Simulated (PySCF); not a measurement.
# Pt³⁴⁺, Pt³⁵⁺: ionisation energy in even-tempered 18s12p9d4f3g

Each state of platinum is computed at each level; their differences give the ionisation energy. How far do the methods differ?

The numbers are computed with PySCF 2.14.0 (unrestricted determinants in a Gaussian basis, no spin-orbit coupling in the energies), except any that are marked as measured or tabulated.

### Step 1. The system

| Quantity | Value |
| --- | --- |
| Element | platinum (Z = 78) |
| Basis | an even-tempered Gaussian basis (18 s from 3.2 bohr⁻², ratio 2.5; 12 p from 4.1 bohr⁻², ratio 2.5; 9 d from 4.1 bohr⁻², ratio 2.5; 4 f from 21 bohr⁻², ratio 2.7; 3 g from 31 bohr⁻², ratio 2.7) |
| Hamiltonian | no relativity, point nucleus |
| State 1 | Pt³⁴⁺: [Kr] 4d8, high-spin 3F determinant |
| State 2 | Pt³⁵⁺: [Kr] 4d7, high-spin 4F determinant |
| Methods | UHF, LDA, PBE, PBE0, r2SCAN, M06-2X, B3LYP, MP2 |
| Core shells frozen in the correlated runs | outer shells: [Ar] 3d10 (for Pt³⁴⁺) |

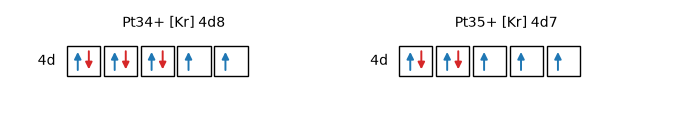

The shells outside the core, filled by Hund's rule for the drawing.

The runs were made by one driver on top of PySCF. The scripts below sum up each run's settings (the driver also hands on starting orbitals that pick excited configurations, and frozen orbitals as a list rather than a count), and the logs come from the driver's own runs. The driver starts from symmetry-adapted Hartree-Fock orbitals, holds the occupation by maximum overlap and uses a logarithmic radial grid for functionals, so a plain start would take other cycles.

The integrals over 154 functions and the set-up took 1.1 s of CPU time.

### Step 2. Pt³⁴⁺

Level: UHF.

input.py

```python
from pyscf import gto, scf, dft, mp, cc
mol = gto.M(atom="Pt 0 0 0", charge=34, spin=2, symmetry="D2h",
            basis=gto.etbs([(0, 18, 3.2, 2.5), (1, 12, 4.1, 2.5), (2, 9, 4.1, 2.5), (3, 4, 21, 2.7), (4, 3, 31, 2.7)]))
mf = scf.UHF(mol)
mf.irrep_nelec = {'Ag': (8, 6), 'B1g': (2, 2), 'B2g': (2, 2), 'B3g': (2, 2), 'B1u': (3, 3), 'B2u': (3, 3), 'B3u': (3, 3)}
mf.kernel()
```

Log:

```text
damping factor = 0
level_shift factor = 0
DIIS = <class 'pyscf.scf.diis.CDIIS'>
diis_start_cycle = 1
diis_space = 10
diis_damp = 0
SCF conv_tol = 1e-09
SCF conv_tol_grad = None
number electrons alpha = 23  beta = 21
cycle= 1 E= -16699.5871335081  delta_E= -0.00957  |g|= 0.0532  |ddm|= 0.0338
cycle= 2 E= -16699.5872527096  delta_E= -0.000119  |g|= 0.00648  |ddm|= 0.00371
cycle= 3 E= -16699.5872545274  delta_E= -1.82e-06  |g|= 0.000153  |ddm|= 0.000514
cycle= 4 E= -16699.5872545277  delta_E= -3.38e-10  |g|= 2.55e-05  |ddm|= 9.64e-06
converged SCF energy = -16699.5872545277  <S^2> = 2.0006543  2S+1 = 3.0004362
```

CPU time 17 s on a shared host, the integrals not counted.

The occupied shells:

```tsv
shell	electrons	mean orbital energy (eV)	spread (eV)	rms radius (bohr)
1s α	1	-73083.5	0	0.0224
1s β	1	-73083.3	0	0.0224
2s α	1	-13445.7	0	0.0885
2s β	1	-13441.0	0	0.0885
2p α	3	-12954.3	0	0.0762
2p β	3	-12949.6	0	0.0762
3s α	1	-4214.2	0	0.218
3s β	1	-4211.8	0	0.218
3p α	3	-3985.7	0	0.210
3p β	3	-3983.2	0	0.210
3d α	5	-3567.6	1.778	0.184
3d β	5	-3563.0	5.887	0.184
4s α	1	-1817.3	0	0.443
4s β	1	-1805.7	0	0.443
4p α	3	-1713.6	0	0.444
4p β	3	-1699.5	0	0.444
4d α	5	-1526.0	3.540	0.437
4d β	3	-1519.9	0	0.437
```

⟨S²⟩ = 2.001, ⟨L²⟩ = 12.01.

Spin-orbit constants on these orbitals (cm⁻¹; bare nucleus, screened nucleus, mean field): 4d 76800, 66950, 65330. To first order in LS coupling the lowest level has J = 4 and lies 12.2 eV below the centre of the term.

A non-relativistic calculation at this Z misses sizeable relativistic shifts. Spin-orbit coupling is strong in this species (close to jj coupling), so the high-spin LS determinant is a model state, not a physical level.

Level: LDA.

Changes to input.py:

```diff
@@ -3,3 +3,3 @@
             basis=gto.etbs([(0, 18, 3.2, 2.5), (1, 12, 4.1, 2.5), (2, 9, 4.1, 2.5), (3, 4, 21, 2.7), (4, 3, 31, 2.7)]))
-mf = scf.UHF(mol)
+mf = dft.UKS(mol, xc="LDA,VWN")
 mf.irrep_nelec = {'Ag': (8, 6), 'B1g': (2, 2), 'B2g': (2, 2), 'B3g': (2, 2), 'B1u': (3, 3), 'B2u': (3, 3), 'B3u': (3, 3)}
```

Log:

```text
damping factor = 0
level_shift factor = 0
DIIS = <class 'pyscf.scf.diis.CDIIS'>
diis_start_cycle = 1
diis_space = 10
diis_damp = 0
SCF conv_tol = 1e-09
SCF conv_tol_grad = None
number electrons alpha = 23  beta = 21
XC functionals = LDA,VWN
    P. A. M. Dirac.,  Math. Proc. Cambridge Philos. Soc. 26, 376 (1930)
    F. Bloch.,  Z. Phys. 57, 545 (1929)
    S. H. Vosko, L. Wilk, and M. Nusair.,  Can. J. Phys. 58, 1200 (1980)
cycle= 1 E= -16692.392144666  delta_E= -0.0347  |g|= 0.0665  |ddm|= 0.15
cycle= 2 E= -16692.3921614345  delta_E= -1.68e-05  |g|= 0.00518  |ddm|= 0.00479
cycle= 3 E= -16692.3921615641  delta_E= -1.3e-07  |g|= 9.19e-05  |ddm|= 0.000403
cycle= 4 E= -16692.3921615642  delta_E= -2.91e-11  |g|= 1.81e-06  |ddm|= 5.87e-06
converged SCF energy = -16692.3921615642  <S^2> = 2.0000335  2S+1 = 3.0000223
```

It used 2.4 s of CPU time after the integrals (shared host).

Level: PBE.

input.py

```python
from pyscf import gto, scf, dft, mp, cc
mol = gto.M(atom="Pt 0 0 0", charge=34, spin=2, symmetry="D2h",
            basis=gto.etbs([(0, 18, 3.2, 2.5), (1, 12, 4.1, 2.5), (2, 9, 4.1, 2.5), (3, 4, 21, 2.7), (4, 3, 31, 2.7)]))
mf = dft.UKS(mol, xc="PBE")
mf.irrep_nelec = {'Ag': (8, 6), 'B1g': (2, 2), 'B2g': (2, 2), 'B3g': (2, 2), 'B1u': (3, 3), 'B2u': (3, 3), 'B3u': (3, 3)}
mf.kernel()
```

Log:

```text
damping factor = 0
level_shift factor = 0
DIIS = <class 'pyscf.scf.diis.CDIIS'>
diis_start_cycle = 1
diis_space = 10
diis_damp = 0
SCF conv_tol = 1e-09
SCF conv_tol_grad = None
number electrons alpha = 23  beta = 21
XC functionals = PBE
    J. P. Perdew, K. Burke, and M. Ernzerhof.,  Phys. Rev. Lett. 77, 3865 (1996)
    J. P. Perdew, K. Burke, and M. Ernzerhof.,  Phys. Rev. Lett. 78, 1396 (1997)
    J. P. Perdew, K. Burke, and M. Ernzerhof.,  Phys. Rev. Lett. 77, 3865 (1996)
    J. P. Perdew, K. Burke, and M. Ernzerhof.,  Phys. Rev. Lett. 78, 1396 (1997)
cycle= 1 E= -16701.1981131828  delta_E= -0.0195  |g|= 0.0296  |ddm|= 0.102
cycle= 2 E= -16701.1981290963  delta_E= -1.59e-05  |g|= 0.00586  |ddm|= 0.00595
cycle= 3 E= -16701.1981296759  delta_E= -5.8e-07  |g|= 0.00104  |ddm|= 0.000796
cycle= 4 E= -16701.1981296846  delta_E= -8.73e-09  |g|= 1.33e-05  |ddm|= 6.11e-05
cycle= 5 E= -16701.1981296846  delta_E= -2.91e-11  |g|= 1.96e-07  |ddm|= 1.78e-06
converged SCF energy = -16701.1981296846  <S^2> = 2.0000741  2S+1 = 3.0000494
```

It used 4.1 s of CPU time after the integrals (shared host).

Level: PBE0.

input.py

```python
from pyscf import gto, scf, dft, mp, cc
mol = gto.M(atom="Pt 0 0 0", charge=34, spin=2, symmetry="D2h",
            basis=gto.etbs([(0, 18, 3.2, 2.5), (1, 12, 4.1, 2.5), (2, 9, 4.1, 2.5), (3, 4, 21, 2.7), (4, 3, 31, 2.7)]))
mf = dft.UKS(mol, xc="PBE0")
mf.irrep_nelec = {'Ag': (8, 6), 'B1g': (2, 2), 'B2g': (2, 2), 'B3g': (2, 2), 'B1u': (3, 3), 'B2u': (3, 3), 'B3u': (3, 3)}
mf.kernel()
```

Log:

```text
damping factor = 0
level_shift factor = 0
DIIS = <class 'pyscf.scf.diis.CDIIS'>
diis_start_cycle = 1
diis_space = 10
diis_damp = 0
SCF conv_tol = 1e-09
SCF conv_tol_grad = None
number electrons alpha = 23  beta = 21
XC functionals = PBE0
    C. Adamo and V. Barone.,  J. Chem. Phys. 110, 6158 (1999)
    M. Ernzerhof and G. E. Scuseria.,  J. Chem. Phys. 110, 5029 (1999)
cycle= 1 E= -16701.4660512146  delta_E= -0.0122  |g|= 0.0257  |ddm|= 0.0728
cycle= 2 E= -16701.4660635925  delta_E= -1.24e-05  |g|= 0.00398  |ddm|= 0.0053
cycle= 3 E= -16701.4660638307  delta_E= -2.38e-07  |g|= 0.000817  |ddm|= 0.000458
cycle= 4 E= -16701.4660638367  delta_E= -6.01e-09  |g|= 1.95e-05  |ddm|= 5.37e-05
cycle= 5 E= -16701.4660638367  delta_E=    0  |g|= 4.14e-07  |ddm|= 2.86e-06
converged SCF energy = -16701.4660638367  <S^2> = 2.0001649  2S+1 = 3.0001099
```

It used 7.1 s of CPU time after the integrals (shared host).

Level: r2SCAN.

input.py

```python
from pyscf import gto, scf, dft, mp, cc
mol = gto.M(atom="Pt 0 0 0", charge=34, spin=2, symmetry="D2h",
            basis=gto.etbs([(0, 18, 3.2, 2.5), (1, 12, 4.1, 2.5), (2, 9, 4.1, 2.5), (3, 4, 21, 2.7), (4, 3, 31, 2.7)]))
mf = dft.UKS(mol, xc="R2SCAN")
mf.irrep_nelec = {'Ag': (8, 6), 'B1g': (2, 2), 'B2g': (2, 2), 'B3g': (2, 2), 'B1u': (3, 3), 'B2u': (3, 3), 'B3u': (3, 3)}
mf.kernel()
```

Log:

```text
damping factor = 0
level_shift factor = 0
DIIS = <class 'pyscf.scf.diis.CDIIS'>
diis_start_cycle = 1
diis_space = 10
diis_damp = 0
SCF conv_tol = 1e-09
SCF conv_tol_grad = None
number electrons alpha = 23  beta = 21
XC functionals = R2SCAN
    J. W. Furness, A. D. Kaplan, J. Ning, J. P. Perdew, and J. Sun.,  J. Phys. Chem. Lett. 11, 8208-8215 (2020)
    J. W. Furness, A. D. Kaplan, J. Ning, J. P. Perdew, and J. Sun.,  J. Phys. Chem. Lett. 11, 9248-9248 (2020)
    J. W. Furness, A. D. Kaplan, J. Ning, J. P. Perdew, and J. Sun.,  J. Phys. Chem. Lett. 11, 8208-8215 (2020)
    J. W. Furness, A. D. Kaplan, J. Ning, J. P. Perdew, and J. Sun.,  J. Phys. Chem. Lett. 11, 9248-9248 (2020)
cycle= 1 E= -16701.8328981774  delta_E= -0.0119  |g|= 0.0224  |ddm|= 0.0683
cycle= 2 E= -16701.8329037115  delta_E= -5.53e-06  |g|= 0.00121  |ddm|= 0.00239
cycle= 3 E= -16701.8329037247  delta_E= -1.32e-08  |g|= 9.16e-05  |ddm|= 8.62e-05
cycle= 4 E= -16701.8329037247  delta_E= -4e-11  |g|= 4.19e-06  |ddm|= 6.06e-06
converged SCF energy = -16701.8329037247  <S^2> = 2.0002232  2S+1 = 3.0001488
```

CPU time 8.1 s on a shared host, the integrals not counted.

Level: M06-2X.

input.py

```python
from pyscf import gto, scf, dft, mp, cc
mol = gto.M(atom="Pt 0 0 0", charge=34, spin=2, symmetry="D2h",
            basis=gto.etbs([(0, 18, 3.2, 2.5), (1, 12, 4.1, 2.5), (2, 9, 4.1, 2.5), (3, 4, 21, 2.7), (4, 3, 31, 2.7)]))
mf = dft.UKS(mol, xc="M062X")
mf.irrep_nelec = {'Ag': (8, 6), 'B1g': (2, 2), 'B2g': (2, 2), 'B3g': (2, 2), 'B1u': (3, 3), 'B2u': (3, 3), 'B3u': (3, 3)}
mf.kernel()
```

Log:

```text
damping factor = 0
level_shift factor = 0
DIIS = <class 'pyscf.scf.diis.CDIIS'>
diis_start_cycle = 1
diis_space = 10
diis_damp = 0
SCF conv_tol = 1e-09
SCF conv_tol_grad = None
number electrons alpha = 23  beta = 21
XC functionals = M062X
    Y. Zhao and D. G. Truhlar.,  Theor. Chem. Acc. 120, 215 (2008)
    Y. Zhao and D. G. Truhlar.,  Theor. Chem. Acc. 120, 215 (2008)
cycle= 1 E= -16703.0678955679  delta_E= -0.0416  |g|= 0.119  |ddm|= 0.128
cycle= 2 E= -16703.0679753515  delta_E= -7.98e-05  |g|= 0.0176  |ddm|= 0.0128
cycle= 3 E= -16703.0679780782  delta_E= -2.73e-06  |g|= 0.00245  |ddm|= 0.00112
cycle= 4 E= -16703.0679781292  delta_E= -5.1e-08  |g|= 3.53e-05  |ddm|= 0.000169
cycle= 5 E= -16703.0679781293  delta_E= -3.27e-11  |g|= 2.31e-06  |ddm|= 3.89e-06
converged SCF energy = -16703.0679781293  <S^2> = 2.0001887  2S+1 = 3.0001258
```

CPU time 13 s on a shared host, the integrals not counted.

Level: B3LYP.

input.py

```python
from pyscf import gto, scf, dft, mp, cc
mol = gto.M(atom="Pt 0 0 0", charge=34, spin=2, symmetry="D2h",
            basis=gto.etbs([(0, 18, 3.2, 2.5), (1, 12, 4.1, 2.5), (2, 9, 4.1, 2.5), (3, 4, 21, 2.7), (4, 3, 31, 2.7)]))
mf = dft.UKS(mol, xc="B3LYP")
mf.irrep_nelec = {'Ag': (8, 6), 'B1g': (2, 2), 'B2g': (2, 2), 'B3g': (2, 2), 'B1u': (3, 3), 'B2u': (3, 3), 'B3u': (3, 3)}
mf.kernel()
```

Log:

```text
damping factor = 0
level_shift factor = 0
DIIS = <class 'pyscf.scf.diis.CDIIS'>
diis_start_cycle = 1
diis_space = 10
diis_damp = 0
SCF conv_tol = 1e-09
SCF conv_tol_grad = None
number electrons alpha = 23  beta = 21
XC functionals = B3LYP
    P. J. Stephens, F. J. Devlin, C. F. Chabalowski, and M. J. Frisch.,  J. Phys. Chem. 98, 11623 (1994)
cycle= 1 E= -16701.9182332367  delta_E= -0.0157  |g|= 0.0271  |ddm|= 0.0925
cycle= 2 E= -16701.9182468546  delta_E= -1.36e-05  |g|= 0.00579  |ddm|= 0.00577
cycle= 3 E= -16701.9182472959  delta_E= -4.41e-07  |g|= 0.000721  |ddm|= 0.000582
cycle= 4 E= -16701.9182472997  delta_E= -3.82e-09  |g|= 2.27e-05  |ddm|= 3.77e-05
cycle= 5 E= -16701.9182472997  delta_E= 7.28e-12  |g|= 4.2e-07  |ddm|= 3.27e-06
converged SCF energy = -16701.9182472997  <S^2> = 2.0001379  2S+1 = 3.0000919
```

It used 7.1 s of CPU time after the integrals (shared host).

Level: MP2 (outer shells).

input.py

```python
from pyscf import gto, scf, dft, mp, cc
mol = gto.M(atom="Pt 0 0 0", charge=34, spin=2, symmetry="D2h",
            basis=gto.etbs([(0, 18, 3.2, 2.5), (1, 12, 4.1, 2.5), (2, 9, 4.1, 2.5), (3, 4, 21, 2.7), (4, 3, 31, 2.7)]))
mf = scf.UHF(mol)
mf.irrep_nelec = {'Ag': (8, 6), 'B1g': (2, 2), 'B2g': (2, 2), 'B3g': (2, 2), 'B1u': (3, 3), 'B2u': (3, 3), 'B3u': (3, 3)}
mf.kernel()
mp.UMP2(mf, frozen=14).kernel()
```

The driver printed no log here.

It used 4.5 s of CPU time after the integrals (shared host).

With 16 electrons correlated, the MP2 correlation energy is -0.36436 hartree (-0.11373 same spin, -0.25063 opposite spin); the SCS form gives -0.33866. Largest pairs of shells: 4d-4d -0.1508, 4p-4d -0.1372, 4p-4p -0.0320, 4s-4d -0.0245, 4s-4p -0.0172.

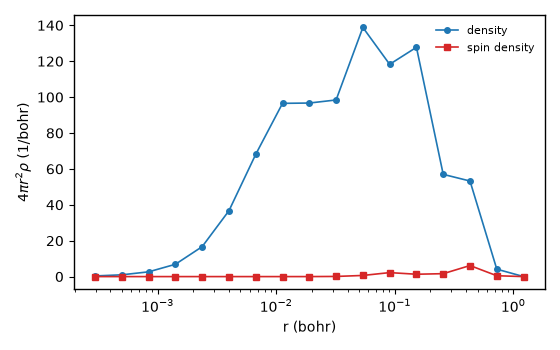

Radial density 4πr²ρ of Pt³⁴⁺ at UHF, at 17 stored radii joined by straight lines.

(Continued in part 2 of 2.)
